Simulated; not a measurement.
Single-point calculation, with input and output: LiLa₂₄O₃₆ (part 1 of 4)

The run: single-point calculation of LiLa₂₄O₃₆ (defect cell, 61 atoms in the cell). Method and program: DFT PBE, scalar-relativistic, plane waves, PAW, spin-polarised.

The structure derives from an entry of the Crystallography Open Database.

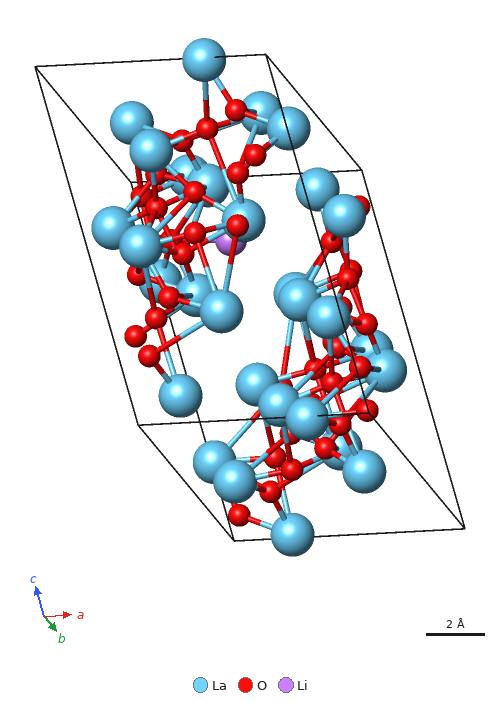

The structure (ball-and-stick view of the cell of the calculation, seen at an oblique angle). An atom can appear more than once, as a periodic image.

Input:
```yaml
crystal:
  lattice:
    - [-5.895, 3.40348, -6.12]
    - [5.895, -3.40348, -6.12]
    - [-5.895, -10.21044, 6.12]
  atoms:
    - { symbol: La, position: [0.8628812416, 0.7193529364, 0.8604474569] }
    - { symbol: La, position: [0.344397705, 0.1810478234, 0.8121961746] }
    - { symbol: La, position: [0.0232406578, 0.4215016784, 0.6853471351] }
    - { symbol: La, position: [0.5865661619, 0.9210831603, 0.6439526681], spin: 0.5 }
    - { symbol: La, position: [0.2158585856, 0.0583354336, 0.51021205] }
    - { symbol: La, position: [0.6950601041, 0.5559288602, 0.5054895644] }
    - { symbol: La, position: [0.3744090517, 0.6906748921, 0.3234920758] }
    - { symbol: La, position: [0.8876768751, 0.2172349605, 0.3408831914] }
    - { symbol: La, position: [0.5313878797, 0.3705471111, 0.1580256675] }
    - { symbol: La, position: [0.049025784, 0.8681258392, 0.17548225] }
    - { symbol: La, position: [0.7180527573, 0.0457680593, 0.0088637718] }
    - { symbol: La, position: [0.2024653254, 0.5311245863, 0.0074986518] }
    - { symbol: La, position: [0.4388891149, 0.5745266225, 0.8391889185], spin: 0.5 }
    - { symbol: La, position: [0.9632405263, 0.1601304569, 0.8465096187] }
    - { symbol: La, position: [0.6188803174, 0.308692302, 0.6498309174] }
    - { symbol: La, position: [0.0575740431, 0.7993862974, 0.6568776619], spin: 0.5 }
    - { symbol: La, position: [0.8309362049, 0.9595692602, 0.4886094236] }
    - { symbol: La, position: [0.279611063, 0.4864445033, 0.5102140115] }
    - { symbol: La, position: [0.955000368, 0.6208692603, 0.3206363429] }
    - { symbol: La, position: [0.462641761, 0.1228981756, 0.3414727383] }
    - { symbol: La, position: [0.1366216539, 0.3011237517, 0.174785393] }
    - { symbol: La, position: [0.6254067645, 0.7860192543, 0.1673844611] }
    - { symbol: La, position: [0.2703648352, 0.9505556023, -0.0075672274] }
    - { symbol: La, position: [0.7897230531, 0.4434106482, -0.0129018018] }
    - { symbol: O, position: [0.9550046812, 0.9563336334, 0.8856781378] }
    - { symbol: O, position: [0.4281632767, 0.4074502171, 0.9102705644] }
    - { symbol: O, position: [0.1913256495, 0.6572993922, 0.7213850172] }
    - { symbol: O, position: [0.6897921098, 0.1696699571, 0.7346097738] }
    - { symbol: O, position: [0.320316664, 0.3072221245, 0.5661329065] }
    - { symbol: O, position: [0.7985717081, 0.7935480918, 0.5576264037] }
    - { symbol: O, position: [0.4115257531, 0.9243076057, 0.3897304209] }
    - { symbol: O, position: [0.974528627, 0.4627401244, 0.398155518] }
    - { symbol: O, position: [0.6023881736, 0.6100744339, 0.2355395388] }
    - { symbol: O, position: [0.1036801948, 0.1084871338, 0.2243899468] }
    - { symbol: O, position: [0.7860457513, 0.2898805518, 0.0687087233] }
    - { symbol: O, position: [0.2762300748, 0.7741799808, 0.054997898] }
    - { symbol: O, position: [0.7705832523, 0.1267740278, 0.8928797971] }
    - { symbol: O, position: [0.2333632848, 0.5717061448, 0.875815966] }
    - { symbol: O, position: [0.8646055959, 0.6994218975, 0.7079861242] }
    - { symbol: O, position: [0.4518397988, 0.2786837936, 0.7245135843] }
    - { symbol: O, position: [0.0803319663, 0.3924653874, 0.5440598044] }
    - { symbol: O, position: [0.6633026096, 1.0230277439, 0.5416689178] }
    - { symbol: O, position: [0.2610910354, 0.1052178408, 0.381004798] }
    - { symbol: O, position: [0.7816654398, 0.6159936734, 0.3890905668] }
    - { symbol: O, position: [0.4321952365, 0.7844199318, 0.2155533413] }
    - { symbol: O, position: [0.9432357294, 0.2813652481, 0.2206966801] }
    - { symbol: O, position: [0.6410925627, 0.4865591436, 0.0710308288] }
    - { symbol: O, position: [0.0750682036, 0.9207810667, 0.0433052513] }
    - { symbol: O, position: [0.0959881866, 0.7507307598, 0.8772610895] }
    - { symbol: O, position: [0.5929286341, 0.249385099, 0.8878970724] }
    - { symbol: O, position: [0.2430133914, 0.3818313916, 0.7209789035] }
    - { symbol: O, position: [0.8375463562, 0.972169623, 0.7154831315] }
    - { symbol: O, position: [0.4509085585, 0.1017042093, 0.5530491462] }
    - { symbol: O, position: [0.9260409796, 0.5595664544, 0.5578099734] }
    - { symbol: O, position: [0.6156850478, 0.7826107978, 0.3877728258] }
    - { symbol: O, position: [0.1327244906, 0.282579267, 0.3854214813] }
    - { symbol: O, position: [0.768855481, 0.4192702024, 0.2276092215] }
    - { symbol: O, position: [0.2893934571, 0.9570820044, 0.2089650002] }
    - { symbol: O, position: [0.96322382, 0.1209799751, 0.047267724] }
    - { symbol: O, position: [0.4414519776, 0.6000621864, 0.0546556954] }
    - { symbol: Li, position: [0.4065574379, 0.8118580424, 0.7645189526], spin: 0.5 }
magnetization:
  spin_polarized: true
basis:
  ecutwfc: 420
  fft_grid_basis: typed
kpoints:
  mp_grid: { grid: [2, 2, 2] }
hamiltonian:
  xc: pbe
  pseudopotentials: { kind: paw }
scf:
  occupations: { method: gaussian, width: 0.05 }
output:
  forces: true
  stress: false
  eigenvalues: true
  bader: true
  write_density: true
  volumetric_format: npy
  populations: true
```

Launch command:
```bash
dft run input.yaml --threads 8 --pin off --max-ram 16384MiB --backend cpu --events-out ev --progress --plain --runs-dir out
```

Output:
```
La: projections on atomic orbitals take those of the free atom [Kr 4d10] 4f0 5s2 5p6 5d1 6s2, of charge +0.00 (hamiltonian.pseudopotentials.projection_atoms); the dataset's partial waves leave at most 1.9e-5 of an orbital's norm unspanned inside its sphere
Engine: dft, aarch64-unknown-linux-gnu
Pseudopotentials: kind: paw
Pseudopotential: La, paw, valence charge 11, recommended cutoff 420 eV (normal), La.paw
Pseudopotential: O, paw, valence charge 6, recommended cutoff 420 eV (normal), O.paw
Pseudopotential: Li, paw, valence charge 3, recommended cutoff 420 eV (normal), Li.paw
Functional definition: PBE
  parameter kappa = 0.804
  parameter beta = 0.06672455060314922
  exchange = pbe_x(kappa = kappa, mu = beta*pi^2/3)
  correlation = pbe_c(beta = beta)
Crystal: 61 atoms, lattice volume = 982.310 Å³
Basis set: ecut = 420 eV, 19233 PW (Γ), exchange–correlation on 128×128×180 points (8 copies of the dense FFT grid, shifted against one another)
Bands: 304, of which v1, the nominal top of the filled ones, is band 242 counted from 1 (241 counted from 0)
Symmetry: 1 space group operations
Space group: P1 (ITA 1), of the structure as read, at distance tolerance 9.9e-5 Å
Magnetic group: BNS 1.1 (UNI 1), of the structure as read, at distance tolerance 9.9e-5 Å
k-points: 8
Non-local potential: La, projectors of the file, l = 0: 3, l = 1: 2, l = 2: 2, l = 3: 3
Non-local potential: O, projectors of the file, l = 0: 2, l = 1: 2, l = 2: 1
Non-local potential: Li, projectors of the file, l = 0: 3, l = 1: 2, l = 2: 1
PAW form: soft (Blöchl's): semilocal exchange-correlation on the pseudo side does not see the compensation charge
PAW one-centre angular grid: La, 590 points (default); XC on 64 Gauss nodes
PAW one-centre angular grid: O, 110 points (default); XC on 64 Gauss nodes
PAW one-centre angular grid: Li, 110 points (default); XC on 64 Gauss nodes
Initial density: superposition of atomic densities (chi_scale 0.1, normalization cell, long waves kept (reshape's long-wave potential 0.37 eV rms))
Starting moments: Σ|m| = 2 μB on 4 of 61 sites
Initial wavefunctions: pseudopotential atomic-orbital guess
Functional: x = pbe(κ = 0.804, μ = 0.2195149727645171), c = pbe(β = 0.06672455060314922)
```

Timing: a run of the calculation behind this (61 atoms in its input) needed 8.6 min (wall time) on 8 threads of Arm Neoverse V2, with a peak memory of 13 GiB. The host was shared with other jobs. The program was a development build.
